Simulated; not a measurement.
# CH3BBrFO: one molecule under many settings

How do the results and run time of CH3BBrFO respond when the settings are drawn wide?

Program: an electronic-structure code, Gaussian basis. Level of theory: the settings change from run to run. These are calculated values, not measurements.

## Step 1: The molecule

The geometry comes from an earlier relaxation with PBE0-D4 in a triple-zeta def2 set; it is a stationary point, not always the lowest conformer.

SMILES `COB(F)Br`, 8 atoms, charge 0, spin multiplicity 1.

Atoms are counted from 1 here; the program's logs count them from 0.

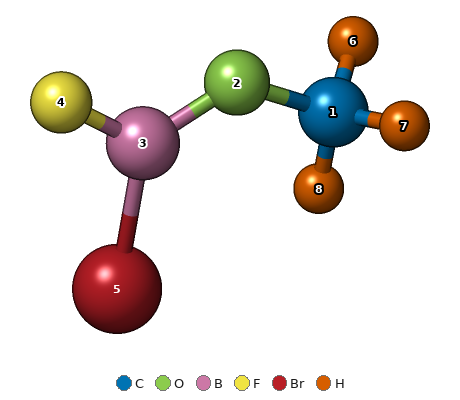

The geometry (carbon blue, oxygen green, boron pink, fluorine yellow, bromine red, hydrogen orange); atoms are numbered from 1 in the order of the file.

## Step 2: revPBE0/def2-SVPD

Set apart from the defaults: unrestricted orbitals.

in.yaml

```yaml
crystal:
  periodic: [false, false, false]
  atoms:
    - {symbol: C, position_ang: [-0.908005, -0.549786, -0.367364]}
    - {symbol: O, position_ang: [0.287188, -0.586957, 0.387822]}
    - {symbol: B, position_ang: [1.161314, 0.402846, 0.547718]}
    - {symbol: F, position_ang: [2.224690, 0.189634, 1.297409]}
    - {symbol: Br, position_ang: [0.980392, 2.151613, -0.251980]}
    - {symbol: H, position_ang: [-0.908093, -1.405657, -1.042606]}
    - {symbol: H, position_ang: [-1.754587, -0.632568, 0.315553]}
    - {symbol: H, position_ang: [-0.990702, 0.373777, -0.942352]}
basis:
  gaussian: {orbitals: def2-SVPD}
magnetization: {spin_polarized: true, initial_magnetization: 0}
hamiltonian: {xc: {name: revPBE0}}
output: {forces: true}
```

Run with:

```bash
dft run in.yaml --threads 4 --pin off --events-out ev --progress --plain --max-ram 10444MiB
```

Standard output (excerpt; [...] marks lines left out):

```text
Functional definition: revPBE0
  name "revPBE0"
  cite "Zhang & Yang, Phys. Rev. Lett. 80, 890 (1998) doi:10.1103/PhysRevLett.80.890"
  cite "Adamo & Barone, J. Chem. Phys. 110, 6158 (1999) doi:10.1063/1.478522"
  cite "Perdew, Burke & Ernzerhof, Phys. Rev. Lett. 77, 3865 (1996) doi:10.1103/PhysRevLett.77.3865"
[...]
1473 factors; integrals over basis functions are off by at most 8.8e-4 eV
[...]
mean field -76555.45985750 eV, -2813.3612586088 hartree, gradient 2.5e-5 eV, S^2 0.000000; 0 other end points of the search recorded, 0 dependent functions left out
[...]
reference -76555.45990608 eV, -2813.3612603938 hartree; 33, 33 occupied and 118, 118 virtual orbitals, 1473 factors
Total energy: -76555.45990608 eV, -2813.3612603938 hartree
Atom 0 at    -0.908005    -0.549786    -0.367364 Å, force     0.106008    -0.064667     0.089176 eV/Å
Atom 1 at     0.287188    -0.586957     0.387822 Å, force    -0.077543    -0.051118    -0.029275 eV/Å
Atom 2 at     1.161314     0.402846     0.547718 Å, force    -0.159322     0.076720    -0.127945 eV/Å
Atom 3 at     2.224690     0.189634     1.297409 Å, force     0.377435    -0.075488     0.265944 eV/Å
Atom 4 at     0.980392     2.151613    -0.251980 Å, force     0.008932     0.153323    -0.054372 eV/Å
Atom 5 at    -0.908093    -1.405657    -1.042606 Å, force    -0.013537    -0.209104    -0.168443 eV/Å
Atom 6 at    -1.754587    -0.632568     0.315553 Å, force    -0.211334    -0.024162     0.158655 eV/Å
Atom 7 at    -0.990702     0.373777    -0.942352 Å, force    -0.030640     0.194496    -0.133740 eV/Å
Dipole moment:    -0.443271    -0.135626    -0.221378 e Å
```

It took 4.8 s on 4 threads of Arm Neoverse V1, shared host; peak memory 0.59 GiB.

Largest force 0.468 eV/Å, dipole 2.47 D, ⟨S²⟩ 0.000.

## Step 3: revPBE0/aug-cc-pVTZ

This run has charge +1, multiplicity 2, restricted open-shell orbitals, high accuracy.

Changes to in.yaml since step 2:

```diff
@@ -12,5 +12,6 @@
 basis:
-  gaussian: {orbitals: def2-SVPD}
-magnetization: {spin_polarized: true, initial_magnetization: 0}
+  gaussian: {orbitals: aug-cc-pVTZ}
+total_charge: 1
+magnetization: {spin_polarized: false, initial_magnetization: 1}
 hamiltonian: {xc: {name: revPBE0}}
-output: {forces: true}
+accuracy: high
```

Same command.

Standard output (excerpt; [...] marks lines left out):

```text
Functional definition: revPBE0
  name "revPBE0"
  cite "Zhang & Yang, Phys. Rev. Lett. 80, 890 (1998) doi:10.1103/PhysRevLett.80.890"
  cite "Adamo & Barone, J. Chem. Phys. 110, 6158 (1999) doi:10.1063/1.478522"
  cite "Perdew, Burke & Ernzerhof, Phys. Rev. Lett. 77, 3865 (1996) doi:10.1103/PhysRevLett.77.3865"
[...]
4694 factors; integrals over basis functions are off by at most 3.9e-9 eV
[...]
mean field -76561.04919186 eV, -2813.5666628577 hartree, gradient 1.4e-8 eV, S^2 0.750000; 8 other end points of the search recorded, 0 dependent functions left out
reference -76561.04919678 eV, -2813.5666630386 hartree; 33, 32 occupied and 279, 280 virtual orbitals, 4694 factors
Total energy: -76561.04919678 eV, -2813.5666630386 hartree
```

Run time: 1.8 min. Hardware: 4 threads of Arm Neoverse V1, shared host; peak memory 3.5 GiB.

## Step 4: rPW86-PBE/STO-3G

Options: charge +1, multiplicity 2, restricted open-shell orbitals, atoms shaken by 0.15 Å, finite nuclei.

in.yaml

```yaml
crystal:
  periodic: [false, false, false]
  atoms:
    - {symbol: C, position_ang: [-0.941495, -0.535334, -0.308757]}
    - {symbol: O, position_ang: [0.069970, -0.469443, 0.309953]}
    - {symbol: B, position_ang: [1.249650, 0.204626, 0.613784]}
    - {symbol: F, position_ang: [2.180165, 0.392795, 1.342497]}
    - {symbol: Br, position_ang: [0.808982, 2.136635, -0.117161]}
    - {symbol: H, position_ang: [-0.998690, -1.618381, -0.835959]}
    - {symbol: H, position_ang: [-1.784773, -0.453953, 0.417200]}
    - {symbol: H, position_ang: [-1.021751, 0.575102, -1.071229]}
basis:
  gaussian: {orbitals: STO-3G, nuclear_model: gaussian}
total_charge: 1
magnetization: {spin_polarized: false, initial_magnetization: 1}
hamiltonian: {xc: {name: rPW86-PBE}}
output: {forces: true}
```

The command is unchanged.

Standard output (excerpt; [...] marks lines left out):

```text
Functional definition: rPW86-PBE
  name "rPW86-PBE"
  cite "Murray, Lee & Langreth, J. Chem. Theory Comput. 5, 2754 (2009) doi:10.1021/ct900365q"
  cite "Perdew, Burke & Ernzerhof, Phys. Rev. Lett. 77, 3865 (1996) doi:10.1103/PhysRevLett.77.3865"
  parent pbe
[...]
509 factors; integrals over basis functions are off by at most 3.5e-5 eV
[...]
mean field -75741.90525167 eV, -2783.4636782917 hartree, gradient 1.9e-6 eV, S^2 0.750000; 9 other end points of the search recorded, 0 dependent functions left out
[...]
reference -75741.90531348 eV, -2783.4636805630 hartree; 33, 32 occupied and 8, 9 virtual orbitals, 509 factors
Total energy: -75741.90531348 eV, -2783.4636805630 hartree
Atom 0 at    -0.941495    -0.535334    -0.308757 Å, force   -13.850772    -0.995156    -9.917693 eV/Å
Atom 1 at     0.069970    -0.469443     0.309953 Å, force    18.537252     0.025491    10.934251 eV/Å
Atom 2 at     1.249650     0.204626     0.613784 Å, force    -9.798419     1.035739    -6.638367 eV/Å
Atom 3 at     2.180165     0.392795     1.342497 Å, force     7.203912    -0.887906     5.954439 eV/Å
Atom 4 at     0.808982     2.136635    -0.117161 Å, force    -0.314503     0.577298    -1.004418 eV/Å
Atom 5 at    -0.998690    -1.618381    -0.835959 Å, force    -0.515355     2.350785    -0.322436 eV/Å
Atom 6 at    -1.784773    -0.453953     0.417200 Å, force    -1.362563     0.252969    -0.247409 eV/Å
Atom 7 at    -1.021751     0.575102    -1.071229 Å, force     0.100448    -2.359219     1.241633 eV/Å
Dipole moment:    -0.213161    -0.770535     0.041606 e Å
```

Run time: 5.5 s. Hardware: 4 threads of Arm Neoverse V1, shared host.

Largest force 21.522 eV/Å.

## Step 5: BHLYP/def2-TZVPD

This run has unrestricted orbitals, atoms shaken by 0.15 Å, D3(BJ) dispersion, high accuracy.

in.yaml

```yaml
crystal:
  periodic: [false, false, false]
  atoms:
    - {symbol: C, position_ang: [-0.695988, -0.605678, -0.380175]}
    - {symbol: O, position_ang: [0.183675, -1.017038, 0.297118]}
    - {symbol: B, position_ang: [1.094944, 0.387526, 0.175081]}
    - {symbol: F, position_ang: [2.165765, 0.096639, 1.141291]}
    - {symbol: Br, position_ang: [1.346571, 2.419874, -0.365276]}
    - {symbol: H, position_ang: [-0.892951, -1.256018, -0.756981]}
    - {symbol: H, position_ang: [-1.951506, -0.826606, 0.271873]}
    - {symbol: H, position_ang: [-0.909299, 0.569933, -0.995243]}
basis:
  gaussian: {orbitals: def2-TZVPD}
magnetization: {spin_polarized: true, initial_magnetization: 0}
hamiltonian: {xc: {name: BHLYP}, dispersion: d3bj}
accuracy: high
output: {forces: true}
```

Same command.

Standard output (excerpt; [...] marks lines left out):

```text
Functional definition: BHLYP
  name "BHLYP"
  cite "Becke, J. Chem. Phys. 98, 1372 (1993) doi:10.1063/1.464304"
  cite "Becke, Phys. Rev. A 38, 3098 (1988) doi:10.1103/PhysRevA.38.3098"
  cite "Lee, Yang & Parr, Phys. Rev. B 37, 785 (1988) doi:10.1103/PhysRevB.37.785"
[...]
3775 factors; integrals over basis functions are off by at most 4.5e-9 eV
[...]
mean field -76564.85292779 eV, -2813.7064475748 hartree, gradient 4.6e-8 eV, S^2 0.000000; 0 other end points of the search recorded, 0 dependent functions left out
[...]
reference -76564.85295863 eV, -2813.7064487084 hartree; 33, 33 occupied and 205, 205 virtual orbitals, 3775 factors
Total energy: -76565.05967774 eV, -2813.7140454956 hartree
Atom 0 at    -0.695988    -0.605678    -0.380175 Å, force    -9.754706    23.578315     6.458570 eV/Å
Atom 1 at     0.183675    -1.017038     0.297118 Å, force    14.900528     5.356054     7.012833 eV/Å
Atom 2 at     1.094944     0.387526     0.175081 Å, force     3.667793    -3.365516     5.883945 eV/Å
Atom 3 at     2.165765     0.096639     1.141291 Å, force    -3.217494     1.239229    -3.513965 eV/Å
Atom 4 at     1.346571     2.419874    -0.365276 Å, force    -0.999897    -3.285321     0.262083 eV/Å
Atom 5 at    -0.892951    -1.256018    -0.756981 Å, force    -8.273648   -21.477524   -17.254402 eV/Å
Atom 6 at    -1.951506    -0.826606     0.271873 Å, force     2.459619     1.620765    -0.817336 eV/Å
Atom 7 at    -0.909299     0.569933    -0.995243 Å, force     1.217806    -3.666003     1.968272 eV/Å
Dipole moment:    -0.021150     0.276131    -0.409448 e Å
```

Run time: 31 s. Hardware: 4 threads of Arm Neoverse V1, shared host; peak memory 1.9 GiB.

Largest force 28.765 eV/Å, dipole 2.37 D, ⟨S²⟩ 0.000.

## Step 6: wB97X/6-31G*

This run has density fitting with def2-universal-jkfit, a grid of angular degree 23, the search for lower states set to light.

in.yaml

```yaml
crystal:
  periodic: [false, false, false]
  atoms:
    - {symbol: C, position_ang: [-0.908005, -0.549786, -0.367364]}
    - {symbol: O, position_ang: [0.287188, -0.586957, 0.387822]}
    - {symbol: B, position_ang: [1.161314, 0.402846, 0.547718]}
    - {symbol: F, position_ang: [2.224690, 0.189634, 1.297409]}
    - {symbol: Br, position_ang: [0.980392, 2.151613, -0.251980]}
    - {symbol: H, position_ang: [-0.908093, -1.405657, -1.042606]}
    - {symbol: H, position_ang: [-1.754587, -0.632568, 0.315553]}
    - {symbol: H, position_ang: [-0.990702, 0.373777, -0.942352]}
basis:
  gaussian: {orbitals: "6-31G*", fitting: {mean_field: def2-universal-jkfit}, final_grid: {core_spheres: 8, valence_spheres: 7, degree: 23}}
hamiltonian: {xc: {name: wB97X}}
scf: {lower_state_search: light}
output: {forces: true}
```

Same command.

Standard output (excerpt; [...] marks lines left out):

```text
Functional definition: wB97X
  name "wB97X"
  cite "Chai & Head-Gordon, J. Chem. Phys. 128, 084106 (2008) doi:10.1063/1.2834918"
  cite "Becke, J. Chem. Phys. 107, 8554 (1997) doi:10.1063/1.475007"
[...]
  # The coefficients of nought are those of the uniform gas.
[...]
      + exact_x_lr(omega)
[...]
      + integral(e_c_pw_opposite_spin*poly(b97_u_opposite, 1, cos1, cos2, cos3, cos4))
624 factors; integrals over basis functions are off by at most 5.2e-2 eV
624 factors; integrals over basis functions are off by at most 3.2e-7 eV
[...]
mean field -76567.16622875 eV, -2813.7914598173 hartree, gradient 5.3e-5 eV, S^2 0.000000; 0 other end points of the search recorded, 0 dependent functions left out
[...]
reference -76567.16621348 eV, -2813.7914592561 hartree; 33, 33 occupied and 68, 68 virtual orbitals, 624 factors
Total energy: -76567.16621348 eV, -2813.7914592561 hartree
Atom 0 at    -0.908005    -0.549786    -0.367364 Å, force    -0.088544     0.006176    -0.044332 eV/Å
Atom 1 at     0.287188    -0.586957     0.387822 Å, force    -0.019914    -0.139034     0.037460 eV/Å
Atom 2 at     1.161314     0.402846     0.547718 Å, force    -0.020506     0.034907    -0.021955 eV/Å
Atom 3 at     2.224690     0.189634     1.297409 Å, force     0.224821    -0.026933     0.153355 eV/Å
Atom 4 at     0.980392     2.151613    -0.251980 Å, force    -0.009192     0.144425    -0.063528 eV/Å
Atom 5 at    -0.908093    -1.405657    -1.042606 Å, force     0.000643    -0.060978    -0.054302 eV/Å
Atom 6 at    -1.754587    -0.632568     0.315553 Å, force    -0.055912    -0.008770     0.054329 eV/Å
Atom 7 at    -0.990702     0.373777    -0.942352 Å, force    -0.031395     0.050207    -0.061027 eV/Å
Dipole moment:    -0.434140    -0.192126    -0.194122 e Å
```

Run time: 1.1 s. Hardware: 4 threads of Arm Neoverse V1, shared host.

Largest force 0.273 eV/Å, dipole 2.46 D.

(Continued in part 2 of 2.)
